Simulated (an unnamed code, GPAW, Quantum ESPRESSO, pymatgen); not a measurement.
## BaGe2: is the PBEsol cell converged?

The experiment: a structure determination of BaGe2 (Zeitschrift fuer Naturforschung, Teil B. Anorganische Chemie, Organische Chemie (33,1978-41,1986) 35 397 1980; from the Crystallography Open Database) gives coordinates of symmetry I4_1/amd and, in the standard setting, a = 4.7690 Å, c = 14.7370 Å; the temperature isn't stated. Of 1 other database entry left by a screen for date, conditions and known doubts (one for each paper, copies merged, outliers from papers on other subjects dropped), 1 agrees within 0.3 % on the edges; its volume differs by -0.6 %. The calculations give a static lattice, without the thermal and zero-point expansion that the measured cell holds, so a cell somewhat smaller than measured can be the better one. Before PBEsol is judged against this, how far do numerical settings move its result?

Program: the unnamed code. Level of theory: plane-wave DFT, scalar-relativistic, without spin-orbit coupling; levels PBEsol, program as each step says. Results are calculated unless marked as measured.

## (1) Starting point

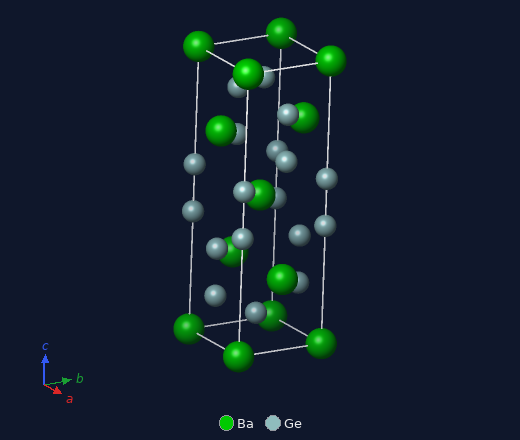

The cell as given, slightly off an axis (barium green, germanium teal). This picture shows the conventional cell, with its axes. Some periodic images of atoms are drawn too.

## (2) PBEsol, the base run

The work starts with PBEsol at the base settings of this series. The cutoff is 420 eV.

Input file input.yaml:

```yaml
crystal:
  lattice:
    - [-2.3845, 2.3845, 7.3685]
    - [2.3845, -2.3845, 7.3685]
    - [2.3845, 2.3845, -7.3685]
  atoms:
    - { symbol: Ba, position: [0.0, 0.0, 0.0] }
    - { symbol: Ba, position: [0.75, 0.25, 0.5] }
    - { symbol: Ge, position: [0.41678, 0.41678, 0.0] }
    - { symbol: Ge, position: [0.16678, 0.66678, 0.5] }
    - { symbol: Ge, position: [0.33322, 0.83322, 0.5] }
    - { symbol: Ge, position: [0.58322, 0.58322, 0.0] }
kpoints:
  mp_grid: { grid: [10, 10, 10] }
scf:
  occupations: { method: fermi_dirac, width: 0.05 }
hamiltonian:
  xc: pbesol
  pseudopotentials: { kind: paw, paw: { folder: soft_1 }, xc_functional: pbe }
relax:
  f_tol: 0.01
  max_steps: 60
  cell: { stress_tol: 0.02 }
output:
  forces: true
  stress: true
  write_density: true
  write_potential: true
  elf: true
  volumetric_format: npy
```

Run with:

```sh
$ dft run input.yaml --threads 4 --pin off --max-ram 10240MiB --backend cpu --events-out ev --progress --plain --runs-dir out
```

Numbers of over 12 decimals in the logs are rounded to 6 here.

The program printed:

```text
basis.fft_grid_basis auto: the FFT boxes are laid along the combinations [[1, -1, 0], [0, 1, 0], [1, 0, 1]] of the cell's own vectors, 6.744, 8.103 and 4.769 Å long. The dense box has 48×60×32 points. Along the cell's own vectors, as sized, it would have 60×60×60, 2.34 times as many. Of the 16 symmetry operations that the crystal satisfies within crystal.symmetry.tolerance (time reversal apart; of a slab, those that  [...]
Engine: dft, aarch64-unknown-linux-gnu
Pseudopotentials: kind: paw
Pseudopotential: Ba, paw, valence charge 10, recommended cutoff 420 eV (normal), soft_1/Ba.paw
Pseudopotential: Ge, paw, valence charge 14, recommended cutoff 420 eV (normal), soft_1/Ge.paw
Functional definition: PBEsol
  exchange = pbesol_x
  correlation = pbesol_c
Crystal: 6 atoms, lattice volume = 167.584 Å³
Basis set: ecut = 420 eV, 3273 PW (Γ), FFT grids on a1−a2, a2, a1+a3, exchange–correlation on 96×120×64 points (8 copies of the dense FFT grid, shifted against one another)
Bands: 46, of which v1, the nominal top of the filled ones, is band 38 counted from 1 (37 counted from 0)
Symmetry: 16 space group operations
Space group: I41/amd (ITA 141), of the structure as read, at distance tolerance 5.5e-5 Å
k-points: 102 of 1000
Non-local potential: Ba, projectors of the file, l = 0: 3, l = 1: 2, l = 2: 2, l = 3: 2
Non-local potential: Ge, projectors of the file, l = 0: 2, l = 1: 2, l = 2: 3, l = 3: 1
PAW form: soft (Blöchl's): semilocal exchange-correlation on the pseudo side does not see the compensation charge
PAW frozen core: Ba, regenerated for the run's functional, and the local potential with it (the file was generated under x = pbe(κ = 0.804, μ = 0.219515), c = pbe(β = 0.066725))
PAW frozen core: Ge, regenerated for the run's functional, and the local potential with it (the file was generated under x = pbe(κ = 0.804, μ = 0.219515), c = pbe(β = 0.066725))
PAW one-centre angular grid: Ba, 194 points (default); XC on 64 Gauss nodes
PAW one-centre angular grid: Ge, 590 points (default); XC on 64 Gauss nodes
Initial density: superposition of atomic densities (chi_scale 0.1, normalization cell, long waves kept (reshape's long-wave potential 0.00 eV rms))
Initial wavefunctions: pseudopotential atomic-orbital guess
Functional: x = pbesol(κ = 0.804, μ = 0.123457), c = pbesol(β = 0.046)
SCF iter   1: F=—  HF=-28744.980533 eV  |F-HF|=—  |Δ(HF+E_count)|=         —  Δρ=3.75e-2  dr2=5.81e0  ethr=3.10e-3  ⟨swp⟩=8.8  Hψ=23016  notcnv=0  defer=14
preconditioner: auto → Kerker (q_TF=auto, 2.391 Å⁻¹)  [metal: Δε(μ)=0.015 eV  Ē_g=17.586 eV  σ=0.050 eV  W_gap=0.07  n_scr=32 (ndim 8)  ℏωp=24.3 eV  f_vac=0.000  D(μ)=2.12/eV (n_scr^D=10)]
SCF iter   2: F=—  HF=-28743.635491 eV  |F-HF|=—  |Δ(HF+E_count)|=    1.35e0  Δρ=2.10e-2  dr2=2.00e0  ethr=3.10e-3  ⟨swp⟩=3.0  Hψ=10424  notcnv=0  defer=168
SCF iter   3: F=—  HF=-28743.034881 eV  |F-HF|=—  |Δ(HF+E_count)|=   6.01e-1  Δρ=8.48e-3  dr2=2.86e-1  ethr=2.63e-3  ⟨swp⟩=4.6  Hψ=9535  notcnv=0  defer=168
SCF iter   4: F=—  HF=-28742.910714 eV  |F-HF|=—  |Δ(HF+E_count)|=   1.24e-1  Δρ=2.39e-3  dr2=1.48e-2  ethr=3.77e-4  ⟨swp⟩=3.9  Hψ=10087  notcnv=0  defer=166
SCF iter   5: F=—  HF=-28742.909871 eV  |F-HF|=—  |Δ(HF+E_count)|=   8.43e-4  Δρ=6.48e-4  dr2=1.03e-3  ethr=1.95e-5  ⟨swp⟩=2.2  Hψ=7294  notcnv=0  defer=170
SCF iter   6: F=—  HF=-28742.909832 eV  |F-HF|=—  |Δ(HF+E_count)|=   3.82e-5  Δρ=1.64e-4  dr2=7.27e-5  ethr=1.35e-6  ⟨swp⟩=2.5  Hψ=8396  notcnv=0  defer=170
SCF iter   7: F=—  HF=-28742.909748 eV  |F-HF|=—  |Δ(HF+E_count)|=   8.48e-5  Δρ=3.53e-5  dr2=3.29e-6  ethr=9.57e-8  ⟨swp⟩=2.0  Hψ=8395  notcnv=0  defer=170
SCF iter   8: F=—  HF=-28742.909748 eV  |F-HF|=—  |Δ(HF+E_count)|=   7.76e-7  Δρ=1.52e-5  dr2=6.42e-7  ethr=4.33e-9  ⟨swp⟩=2.6  Hψ=7125  notcnv=0  defer=170
SCF iter   9: F=-28742.909749 eV  HF=-28742.909749 eV  |F-HF|=2.69e-10  |Δ(HF+E_count)|=   5.42e-8  Δρ=2.87e-6  dr2=1.81e-8  ethr=1.32e-10  ⟨swp⟩=6.1  Hψ=30788  notcnv=0
SCF 1 converged in 9 iterations: F = -28742.909749 eV  dr2 = 1.81e-8
  greatest PAW one-centre occupation: 0.998 electrons in one spin orbital (limit 2), on the Ge atom at site 5 (counted from 0), in its partial waves of l = 2
relax step   1: F+E_penalty+E_count = -28742.90974851 eV  Δ(F+E_penalty+E_count) = +0.000e0 eV  max|allowed force component| = 7.605e-2 eV/Å  Δτ_max = 0.0000 Å  P = -1.224 GPa  Ω = 167.584 Å³  (9 SCF iters, dr2 threshold 1.00e-7 eV, accepted)
[...]
relax step   2: F+E_penalty+E_count = -28742.93123447 eV  Δ(F+E_penalty+E_count) = -2.149e-2 eV  max|allowed force component| = 2.521e-3 eV/Å  Δτ_max = 0.0101 Å  P = +0.014 GPa  Ω = 162.619 Å³  energy of the carried Pulay correction = +6.288e-4 eV  (6 SCF iters, dr2 threshold 6.00e-7 eV, accepted)
[...]
relax step   3: F+E_penalty+E_count = -28742.93131811 eV  Δ(F+E_penalty+E_count) = -8.363e-5 eV  max|allowed force component| = 2.667e-3 eV/Å  Δτ_max = 0.0013 Å  P = +0.003 GPa  Ω = 162.632 Å³  energy of the carried Pulay correction = +6.271e-4 eV  (5 SCF iters, dr2 threshold 2.22e-8 eV, accepted)
[...]
relax step   4: F+E_penalty+E_count = -28742.93069394 eV  Δ(F+E_penalty+E_count) = +6.242e-4 eV  max|allowed force component| = 2.712e-3 eV/Å  Δτ_max = 0.0000 Å  P = +0.002 GPa  Ω = 162.632 Å³  stress off target by 8.93e-3 GPa  SCF on the basis re-selected at this cell (its energy is not comparable with the rows above)  (6 SCF iters)
basis re-selected at this cell: Δ(F+E_penalty+E_count) = +6.242e-4 eV, ΔP = -0.000 GPa vs the last step (what re-selecting the basis moved, of the pressure what is left beyond the Pulay correction that the steps carried, after the strain that the cell walked since its last selection, with what the two solves' SCF thresholds leave and, on support functions, any second-order correction that the steps lacked; it is no measure of the basis error at this ecutwfc). The dense FFT grid was sized anew with the basis: this SCF ran on 45×54×32 points, the steps before it on 48×60×32, so part of this shift can come from that change (see relax.cell in the input reference). [rest of the remark cut]
SCF converged after 6 iterations
Free energy (F): -28742.930694 eV
Harris-Foulkes:  -28742.930694 eV  (|F-HF|=1.46e-11)
Internal energy: -28742.910881 eV  (E = F + TS)
E sigma→0 (E₀):  -28742.920787 eV
Entropy (-TS):   -0.019813 eV (-3.302 meV/atom)
Fermi energy:    9.209804 eV
--- Per-component energies (eV) ---
  E_band       = -613.360301
  E_kinetic    = 690.842963
  E_local      = -10081.063830  (includes V_loc(G=0)·N_el)
  E_nonlocal   = 1060.493526
  E_hartree    = 4737.816931
  E_xc         = -679.260207
  E_vxc        = -519.189377  (∫ρ·V_xc dr)
  E_paw        = -18103.252887  (= ΣΔE_a)
  E_vpaw       = -1240.077722  (= ΣTr[D̂ρ^β])
  E_aug_tail   = 0.000050  (compensation charges beyond the density's cutoff)
  E_ewald      = -6372.462053
  E_core_change = 3.974626  (= ΣΔE_core)
  E_smearing   = -0.019813  (= −TS)
  E_closure    = 0.000000  (closes the sum)
  Σ components = -28742.930694   (vs F -28742.930694, Δ=0.00e0)
--- Forces (eV/Å), atoms counted from 1 ---
  atom   1  Ba     0.00000000     0.00000000     0.00000000
  atom   2  Ba     0.00000000     0.00000000     0.00000000
  atom   3  Ge     0.00000000     0.00000000    -0.00271244
  atom   4  Ge     0.00000000    -0.00000000    -0.00271244
  atom   5  Ge     0.00000000     0.00000000     0.00271244
  atom   6  Ge     0.00000000    -0.00000000     0.00271244
  max |Σ_I F_I| component: 5.20e-18 eV/Å
--- Stress (GPa, compression-positive) ---
       -0.000810       0.000000       0.000000
        0.000000      -0.000810      -0.000000
        0.000000       0.000000       0.008926
  P = ⅓ Tr σ = 0.0024 GPa (0.024 kbar)
--- Band table (eV; the first three rows and the last of 102) ---
  k-point 0: bands = [... 34 lower, 7.6420, 7.9206, 7.9206, 8.4577, 10.0582, 10.1829, 11.2773, 11.6319, ... 4 higher]
  k-point 1: bands = [... 34 lower, 7.4129, 7.7651, 8.0121, 9.0956, 10.1219, 10.1749, 10.7041, 11.2340, ... 4 higher]
  k-point 2: bands = [... 34 lower, 7.5680, 8.1784, 8.4495, 9.2019, 10.1379, 10.4720, 10.6279, 10.8013, ... 4 higher]
  k-point 101: bands = [... 34 lower, 7.8811, 7.8811, 7.9259, 7.9259, 10.4128, 10.4128, 11.1604, 11.1604, ... 4 higher]
--- Relaxed structure (3 steps of the walk, 3 accepted, 1 SCFs on fresh bases) ---
  F+E_penalty+E_count = -28742.93069394 eV   max|allowed force component| = 2.712e-3 eV/Å   (the final SCF, on the basis selected at the relaxed cell)
  cell:  # Å, volume = 162.6320 Å³
    - [-2.359117, 2.359117, 7.305452]
    - [2.359117, -2.359117, 7.305452]
    - [2.359117, 2.359117, -7.305452]
  atoms:
    - { symbol: Ba, position: [0, 0, 0] }
    - { symbol: Ba, position: [0.75, 0.25, 0.5] }
    - { symbol: Ge, position: [0.416182, 0.416182, 0] }
    - { symbol: Ge, position: [0.166182, 0.666182, 0.5] }
    - { symbol: Ge, position: [0.333818, 0.833818, 0.5] }
    - { symbol: Ge, position: [0.583818, 0.583818, 0] }
```

Run time: 54 s. Hardware: 4 threads of Arm Neoverse V1, shared host; peak memory 0.94 GiB; 3.6 min of CPU time.

The PAW files were generated with PBE; the program regenerates their frozen core and local potential for this functional.

Step by step:

| step | energy less that of the first step (eV) | largest force component (eV/Å) | pressure (GPa) | volume (Å³) |
| --- | --- | --- | --- | --- |
| 1 | 0.0000 | 0.0760 | -1.22 | 167.58 |
| 2 | -0.0215 | 0.0025 | 0.01 | 162.62 |
| 3 | -0.0216 | 0.0027 | 0.00 | 162.63 |
| 4* | -0.0209 | 0.0027 | 0.00 | 162.63 |

Relaxation steps marked * repeat the geometry before them on a plane-wave basis chosen anew for their cell, so energy and pressure can jump there.

The run keeps the 16 symmetry operations that it works with, so distortions that break them were not tested.

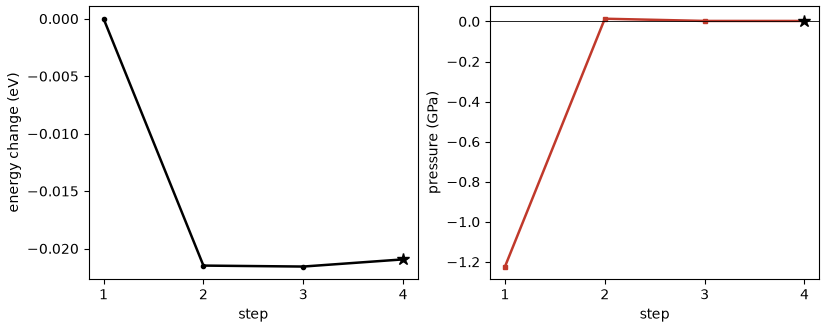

Energy and pressure along the relaxation. Stars mark steps on a basis chosen anew.

```csv
"conventional cell, symmetrised",before,after,change
a (Å),4.769,4.718,-1.1 %
b (Å),4.769,4.718,-1.1 %
c (Å),14.737,14.611,-0.9 %
volume (Å³/atom),27.93,27.11,-3.0 %
```

Final coordinates:

```xyz
6
Lattice="-2.3591 2.3591 7.3055 2.3591 -2.3591 7.3055 2.3591 2.3591 -7.3055" Properties=species:S:1:pos:R:3 pbc="T T T"
Ba    0.0000    0.0000    0.0000
Ba    0.0000    2.3591    3.6527
Ge    0.0000    0.0000    6.0808
Ge    2.3591    0.0000    2.4281
Ge    2.3591    0.0000    4.8774
Ge    0.0000    0.0000    8.5301
```

Conventional cell: a = 4.7182 Å (-1.06 %), c = 14.6109 Å (-0.86 %); volume 27.105 Å³ an atom.

PBEsol: volume error -3.0 %.

## (3) PBEsol, cutoff 300 eV

This run takes the base input with another plane-wave cutoff. Stress converges more slowly with the basis than energy does, so cells feel a low cutoff first.

input.yaml: that of step 2 with these lines changed.

```diff
@@ -26,5 +26,3 @@
   stress: true
-  write_density: true
-  write_potential: true
-  elf: true
-  volumetric_format: npy
+basis:
+  ecutwfc: 300
```

The program printed:

```text
Warning: basis.ecutwfc = 300 eV is below the records' recommended 420 eV, and the density's cutoff is lower with it unless basis.ecutrho_ratio is high enough to keep the records' density cutoff: compare with a run at a higher cutoff
[...]
Crystal: 6 atoms, lattice volume = 167.584 Å³
[...]
cell:  # Å, volume = 163.1995 Å³
    - [-2.361997, 2.361997, 7.313075]
    - [2.361997, -2.361997, 7.313075]
    - [2.361997, 2.361997, -7.313075]
  atoms:
    - { symbol: Ba, position: [0, 0, 0] }
    - { symbol: Ba, position: [0.75, 0.250000, 0.5] }
    - { symbol: Ge, position: [0.416231, 0.416231, 0] }
    - { symbol: Ge, position: [0.166231, 0.666231, 0.5] }
    - { symbol: Ge, position: [0.333769, 0.833769, 0.5] }
    - { symbol: Ge, position: [0.583769, 0.583769, 0] }
[key lines of the parts left out:]
SCF converged after 6 iterations
Free energy (F): -28742.676265 eV
Fermi energy:    9.173890 eV
P = ⅓ Tr σ = -0.0122 GPa (-0.122 kbar)
```

Run time: 73 s. Hardware: 4 threads; peak memory 0.69 GiB.

Conventional cell: a = 4.7240 Å (-0.94 %), c = 14.6262 Å (-0.75 %); volume 27.200 Å³ an atom.

PBEsol, cutoff 300 eV: volume error -2.6 %, against -3.0 % for PBEsol; the edges move by 0.12 % at most.

## (4) PBEsol, cutoff 600 eV

This run takes the base input with another plane-wave cutoff. Stress converges more slowly with the basis than energy does, so cells feel a low cutoff first.

input.yaml: that of step 3 with these lines changed.

```diff
@@ -27,2 +27,2 @@
 basis:
-  ecutwfc: 300
+  ecutwfc: 600
```

The program printed:

```text
[...]
Crystal: 6 atoms, lattice volume = 167.584 Å³
Basis set: ecut = 600 eV, 5621 PW (Γ), FFT grids on a1+a3, a2+a3, a3, exchange–correlation on 80×80×144 points (8 copies of the dense FFT grid, shifted against one another)
Bands: 46, of which v1, the nominal top of the filled ones, is band 38 counted from 1 (37 counted from 0)
Symmetry: 16 space group operations
[...]
cell:  # Å, volume = 162.6180 Å³
    - [-2.359052, 2.359052, 7.305220]
    - [2.359052, -2.359052, 7.305220]
    - [2.359052, 2.359052, -7.305220]
  atoms:
    - { symbol: Ba, position: [0, 0, 0] }
    - { symbol: Ba, position: [0.75, 0.25, 0.5] }
    - { symbol: Ge, position: [0.416181, 0.416181, 0] }
    - { symbol: Ge, position: [0.166181, 0.666181, 0.5] }
    - { symbol: Ge, position: [0.333819, 0.833819, 0.5] }
    - { symbol: Ge, position: [0.583819, 0.583819, 0] }
[key lines of the parts left out:]
SCF converged after 6 iterations
Free energy (F): -28742.935208 eV
Fermi energy:    9.210396 eV
P = ⅓ Tr σ = 0.0027 GPa (0.027 kbar)
```

Run time: 77 s. Hardware: 4 threads; peak memory 1.3 GiB.

Conventional cell: a = 4.7181 Å (-1.07 %), c = 14.6104 Å (-0.86 %); volume 27.103 Å³ an atom.

PBEsol, cutoff 600 eV: volume error -3.0 %, against -3.0 % for PBEsol; the edges move by 0.00 % at most.

## (5) PBEsol, k-mesh 13×13×13

This run takes the base input with another k-mesh, to see whether the cell has converged in Brillouin-zone sampling.

input.yaml: that of step 4 with these lines changed.

```diff
@@ -13,3 +13,3 @@
 kpoints:
-  mp_grid: { grid: [10, 10, 10] }
+  mp_grid: { grid: [13, 13, 13] }
 scf:
@@ -26,3 +26 @@
   stress: true
-basis:
-  ecutwfc: 600
```

The program printed:

```text
[...]
Crystal: 6 atoms, lattice volume = 167.584 Å³
Basis set: ecut = 420 eV, 3273 PW (Γ), FFT grids on a1+a3, a2+a3, a3, exchange–correlation on 64×64×120 points (8 copies of the dense FFT grid, shifted against one another)
Bands: 46, of which v1, the nominal top of the filled ones, is band 38 counted from 1 (37 counted from 0)
Symmetry: 16 space group operations
[...]
cell:  # Å, volume = 162.6028 Å³
    - [-2.359189, 2.359189, 7.303692]
    - [2.359189, -2.359189, 7.303692]
    - [2.359189, 2.359189, -7.303692]
  atoms:
    - { symbol: Ba, position: [0, 0, 0] }
    - { symbol: Ba, position: [0.75, 0.25, 0.5] }
    - { symbol: Ge, position: [0.416165, 0.416165, 0] }
    - { symbol: Ge, position: [0.166165, 0.666165, 0.5] }
    - { symbol: Ge, position: [0.333835, 0.833835, 0.5] }
    - { symbol: Ge, position: [0.583835, 0.583835, 0] }
[key lines of the parts left out:]
SCF converged after 6 iterations
Free energy (F): -28742.931687 eV
Fermi energy:    9.211955 eV
P = ⅓ Tr σ = 0.0014 GPa (0.014 kbar)
```

The job ended after 95 s (4 threads; peak memory 1.3 GiB).

Conventional cell: a = 4.7184 Å (-1.06 %), c = 14.6074 Å (-0.88 %); volume 27.100 Å³ an atom.

PBEsol, k-mesh 13×13×13: volume error -3.0 %, against -3.0 % for PBEsol; the edges move by 0.02 % at most.

## (6) PBEsol, smearing 0.01 eV

This run takes the base input with another smearing width, since occupation smearing acts like an electronic temperature.

input.yaml: that of step 5 with these lines changed.

```diff
@@ -13,5 +13,5 @@
 kpoints:
-  mp_grid: { grid: [13, 13, 13] }
+  mp_grid: { grid: [10, 10, 10] }
 scf:
-  occupations: { method: fermi_dirac, width: 0.05 }
+  occupations: { method: fermi_dirac, width: 0.01 }
 hamiltonian:
```

The program printed:

```text
[...]
Crystal: 6 atoms, lattice volume = 167.584 Å³
Basis set: ecut = 420 eV, 3273 PW (Γ), FFT grids on a1+a3, a2+a3, a3, exchange–correlation on 64×64×120 points (8 copies of the dense FFT grid, shifted against one another)
Bands: 46, of which v1, the nominal top of the filled ones, is band 38 counted from 1 (37 counted from 0)
Symmetry: 16 space group operations
[...]
cell:  # Å, volume = 162.7044 Å³
    - [-2.360230, 2.360230, 7.301816]
    - [2.360230, -2.360230, 7.301816]
    - [2.360230, 2.360230, -7.301816]
  atoms:
    - { symbol: Ba, position: [0, 0, 0] }
    - { symbol: Ba, position: [0.75, 0.25, 0.500000] }
    - { symbol: Ge, position: [0.416191, 0.416191, 0] }
    - { symbol: Ge, position: [0.166191, 0.666191, 0.500000] }
    - { symbol: Ge, position: [0.333809, 0.833809, 0.500000] }
    - { symbol: Ge, position: [0.583809, 0.583809, 0] }
[key lines of the parts left out:]
SCF converged after 6 iterations
Free energy (F): -28742.920802 eV
Fermi energy:    9.201358 eV
P = ⅓ Tr σ = 0.0019 GPa (0.019 kbar)
```

It took 48 s on 4 threads; peak memory 0.91 GiB; 3.2 min of CPU time.

Conventional cell: a = 4.7205 Å (-1.02 %), c = 14.6036 Å (-0.91 %); volume 27.117 Å³ an atom.

PBEsol, smearing 0.01 eV: volume error -2.9 %, against -3.0 % for PBEsol; the edges move by 0.05 % at most.

(Part 1 of 2 ends here.)

[Logs are printed without paths, hosts, clocks, repeated set-up lines and the standing remarks that a program may print on its own settings, such as how far it seeks lower states.]

[Hosts, paths, dates, database ids (printed as entryN), source tags and the programs' standing remarks are cut or masked in the printed files.]

[Quantum ESPRESSO's closing line is left out.]

[This study's Quantum ESPRESSO runs used version 7.5.]
